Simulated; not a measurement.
# LiVCuO₄: which moments are parallel?

LiVCuO₄ in the orthorhombic space group Imma. Collinear spins, PBE+U. Arrows show the moments; their direction in space is only a way to draw them. Other atoms are drawn small. Thin lines mark a cell that repeats in the calculation.

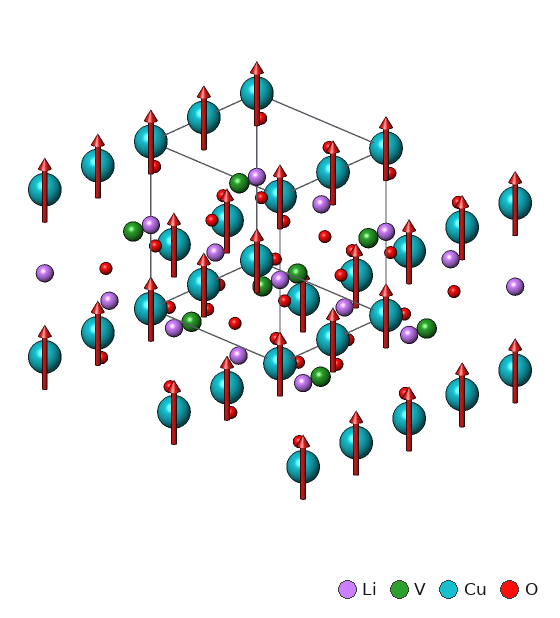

The Cu atoms carry 0.67 μB each, as the program attributes them to the atoms. Weaker moments, up to 0.11 μB on O, have no arrow. All Cu moments point the same way: the order is ferromagnetic. Whether this order is the lowest in energy takes runs of other orders to tell.

Cost of the run (SCF, PBE+U, spin-polarised, LiVCuO4, 14 atoms, k-mesh 6×6×6, cutoff 420 eV): 58 s of wall time on 4 threads of Arm Neoverse V1, shared host.
